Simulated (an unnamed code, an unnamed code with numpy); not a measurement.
## BeTe: pressure against V/V0, fitted and tested on a withheld row

System: BeTe, 2 Be and 2 Te in the cell, space group P6_3mc. Cell as run: a = 3.911, b = 3.911, c = 6.463 Å, angles 90.0, 90.0, 120.0°, 4 atoms. From the study “BeTe: band edges against volume”.

Method: DFT LDA, scalar-relativistic, plane waves, PAW (unnamed code). Settings shared by all rows: cutoff 420 eV, 9×9×4 k-mesh. Semilocal functionals usually give gaps that are too small, and light masses that are too light along with them. Spin–orbit coupling is left out, which can shift and split bands of the heavier elements.

Computed values, one withheld:

| V/V0 | pressure (GPa) |
| --- | --- |
| 0.85 | 14.25 |
| 0.9 | ? |
| 0.94 | 4.45 |
| 0.97 | 2.06 |
| 1.03 | -1.77 |
| 1.06 | -3.30 |

Q: Fit the rows given and predict the pressure at V/V0 = 0.9.

**Law.** The bulk modulus is B = −dP/d ln V, and it changes with volume, so the pressure is fitted as a parabola in u = ln(V/0.97). In symbols, P = c0 + c1 u + c2 u², with pressure in GPa.

**Fit.** Least squares on 5 rows gives c0 = 2.0442, c1 = -72.9727 and c2 = 146.951.

```csv
V/V0,u,computed,fit,computed − fit
0.85,-0.13206,14.25,14.244,0.006
0.94,-0.031416,4.45,4.482,-0.032
0.97,0,2.06,2.044,0.016
1.03,0.060018,-1.77,-1.806,0.036
1.06,0.088728,-3.30,-3.274,-0.026
```

At V = 0.97, where u = 0, the slope gives B = −dP/d ln V = 73 GPa. The fit crosses zero pressure at u = 0.0298, V = 0.9993.

**Prediction.** At V/V0 = 0.9, u = -0.074901, so the law predicts 8.334 GPa. The computed value is 8.25 GPa, 0.084 below the prediction (1.0 % of it). The row lies between fitted rows, so this is an interpolation. The miss is 3.3 times the rms residual of the fit, 0.026.

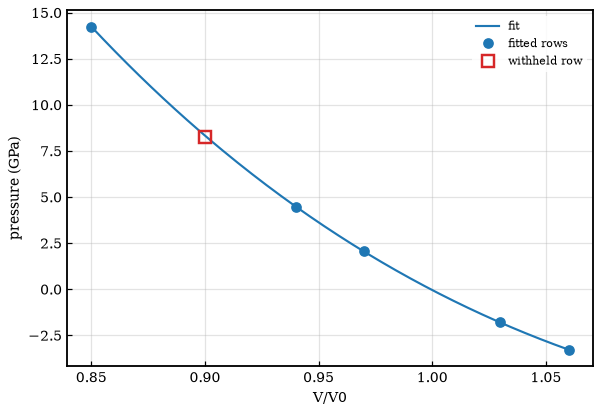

The rows, the fitted law and the withheld row.

Measured cost of this study's runs, whether or not they are used above (unnamed code, LDA, BeTe, 4 atoms, cutoff 420 eV), all on 4 threads of Arm Neoverse N1, shared host:

| run | k-mesh | dense mesh | runs | wall time |
| --- | --- | --- | --- | --- |
| SCF | 6×6×4 | – | 1 | 1.7 s |
| cell relaxation | 9×9×4 | – | 8 | 12 to 18 s each |
| SCF, dense-mesh levels and bands, from a saved state | 9×9×4 | 12×12×6 | 2 | 12 s each |
| SCF and states at listed k-points, from a saved state | 9×9×4 | – | 6 | 14 to 21 s each |
| SCF, dense-mesh levels and bands, from a saved state | 9×9×4 | 12×12×8 | 3 | 12 to 13 s each |
| SCF, dense-mesh levels and bands, from a saved state | 9×9×4 | 18×18×8 | 1 | 19 s |

[Launcher and loader lines and one remark on files are left out of these logs.]

[Logs are printed without paths, hosts, clocks, repeated set-up lines and the standing remarks that a program may print on its own settings, such as how far it seeks lower states.]

[Hosts, paths, dates, database ids (printed as entryN), source tags and the programs' standing remarks are cut or masked in the printed files.]
